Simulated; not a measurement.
# Which axis? Three views of SnO

SnO, orthorhombic, space group Pmn2₁ (No. 31), with a = 3.316 Å, b = 5.705 Å and c = 3.894 Å. Cell and atoms were relaxed with PBEsol.

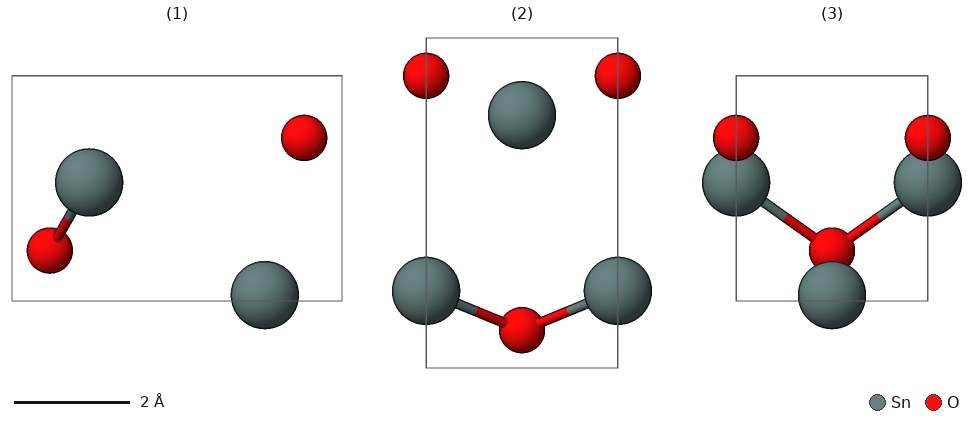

## Read from the plot

1. Panel (1) looks down which axis?
2. Panel (2) looks down which axis?
3. Panel (3) looks down which axis?

## Answers

1. Down a: its outline is spanned by b and c (5.70 by 3.89 Å), which the scale bar confirms.
2. Down c: its outline is spanned by a and b (3.32 by 5.70 Å), which the scale bar confirms.
3. Down b: its outline is spanned by a and c (3.32 by 3.89 Å), which the scale bar confirms.

Atoms that lie behind one another merge in such a view: the 6 balls drawn show at 4 places down a, 6 places down b and 6 places down c.

Whether SnO takes this structure at room conditions isn't tested here.

Run time: 59 s on 4 threads of Arm Neoverse V2, shared host (cell relaxation, PBEsol, SnO, 4 atoms, k-mesh 8×6×6, cutoff 420 eV).
